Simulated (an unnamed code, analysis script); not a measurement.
# Holding the magnetic moment of Fe₂B

Fe₂B (space group I4/mcm, No. 140); a = 5.099 Å and c = 4.240 Å. The total spin moment was held at a series of values (the cell holds 6 atoms), computed with PBE in the unnamed code (a plane-wave cutoff of 420 eV and 12 × 12 × 12 k-points). The second plot shows the slope dE/dM, which is the magnetic field needed to hold each moment (1 meV/μB is 17.3 T). Energies count from the state without a moment.

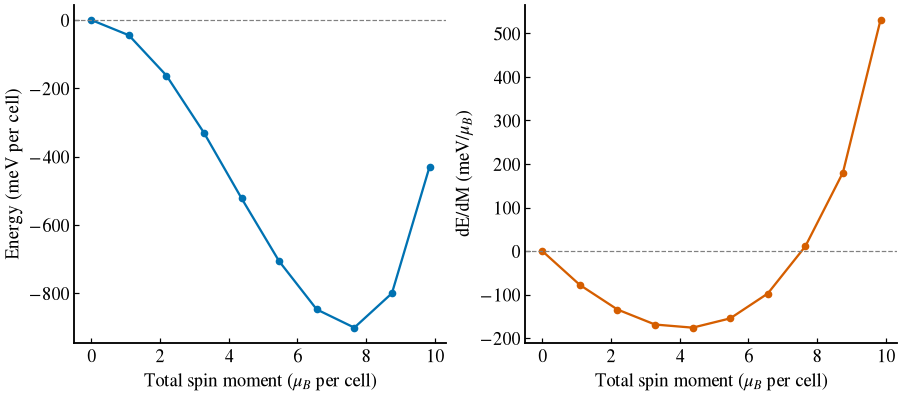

The energy falls as soon as a moment forms, so the state without spin is unstable, as by Stoner's criterion. A run with a free moment settles at 7.57 μB per cell, where the slope vanishes. The lowest point of the curve is 901 meV below the state without spin. Holding 9.84 μB would take about 9200 T, far more than any laboratory magnet gives. The real crystal is a ferromagnet.

Wall times in the study that this comes from, which may hold more runs than are used here (unnamed code, Fe2B, 6 atoms, k-mesh 12×12×12, cutoff 420 eV), on shared hosts:

| run | level | hardware | runs | wall time |
| --- | --- | --- | --- | --- |
| SCF, from a saved state | PBE, spin-polarised | 2 threads of Arm Neoverse N1 | 1 | 29 s |
| SCF | PBE | 1 thread of Arm Neoverse N1 | 2 | 34 s each |
| SCF | PBE, spin-polarised | 1 thread of Arm Neoverse N1 | 13 | 73 s to 6.1 min each |

Each time is that of one step. Some steps read the files of earlier runs, which need not all be listed here.
